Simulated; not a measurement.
# PbO2: the cost of one run

Method: DFT PBE, scalar-relativistic, plane waves, PAW.

## (1) The system as given

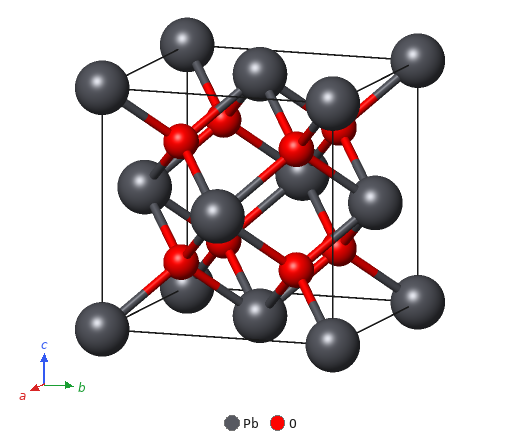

The starting structure, seen slightly off an axis (lead dark grey, oxygen red). Atoms on the faces are drawn again on the opposite ones. The cell drawn here is the conventional one.

Structure file:

```xyz
3
Lattice="0.0000 2.7020 2.7020 2.7020 0.0000 2.7020 2.7020 2.7020 0.0000" Properties=species:S:1:pos:R:3 pbc="T T T"
Pb    0.0000    0.0000    0.0000
O     1.3510    1.3510    1.3510
O     4.0530    4.0530    4.0530
```

The structure comes from the Materials Project (structure only).

## (2) A distortion that keeps the symmetry

The change: strain xx, yy, zz, yz, xz, xy = -1.2, -1.2, -1.2, +0.0, +0.0, +0.0 %.

The input, input.yaml:

```yaml
crystal:
  lattice:
    - [0.0, 2.6690006777, 2.6690006777]
    - [2.6690006777, 0.0, 2.6690006777]
    - [2.6690006777, 2.6690006777, 0.0]
  atoms:
    - { symbol: Pb, position: [0.0, 0.0, 0.0] }
    - { symbol: O, position: [0.25, 0.25, 0.25] }
    - { symbol: O, position: [0.75, 0.75, 0.75] }
basis:
  ecutwfc: 420
kpoints:
  mp_grid: { grid: [14, 14, 14] }
hamiltonian:
  xc: pbe
scf:
  occupations: { method: gaussian, width: 0.1 }
output:
  forces: true
  stress: true
  eigenvalues: true
```

Command:

```bash
dft run input.yaml --threads 1 --pin off --max-ram 1331MiB --backend cpu --events-out ev --progress --plain --runs-dir out
```

**Question.** How long does this run take on 1 thread of an x86-64 CPU, shared host, and how much memory does it need?

About 7.4 s, with a peak of 0.37 GiB.
